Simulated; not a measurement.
# Li₂HfN₂: vibrational heat capacity

Li₂HfN₂ (space group P3̄m1, No. 164), a = 3.199 Å and c = 5.335 Å. The phonons behind the curve were computed with LDA from force constants that density-functional perturbation theory gave on 3 × 3 × 2 wavevectors (a plane-wave cutoff of 420 eV and 9 × 9 × 6 k-points), at the computed lattice constants.

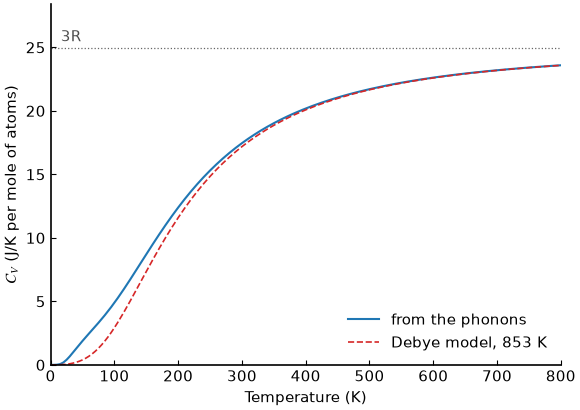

At 300 K the heat capacity is 17.5 J/K per mole of atoms, 70 % of the classical 3R = 24.9. Half of 3R is reached at 201 K and 90 % at 578 K. The highest phonon frequency is 718 cm⁻¹, which corresponds to 1034 K: far below that temperature the stiffest modes are hardly excited. The dashed line is a Debye model with 853 K, taken from the second moment of the spectrum. It departs most near 85 K, where it is 2.0 J/K lower than the sum over the computed modes. All of this is harmonic, at constant volume.

The structure is taken as given: this run doesn't tell whether it is the form that the compound takes at room conditions.

The run (DFPT phonons, LDA, Li2HfN2, 5 atoms, k-mesh 9×9×6, cutoff 420 eV, q-mesh 3×3×2) took 3.6 min on 2 threads of AMD EPYC 9R45 (Zen 5), shared host.
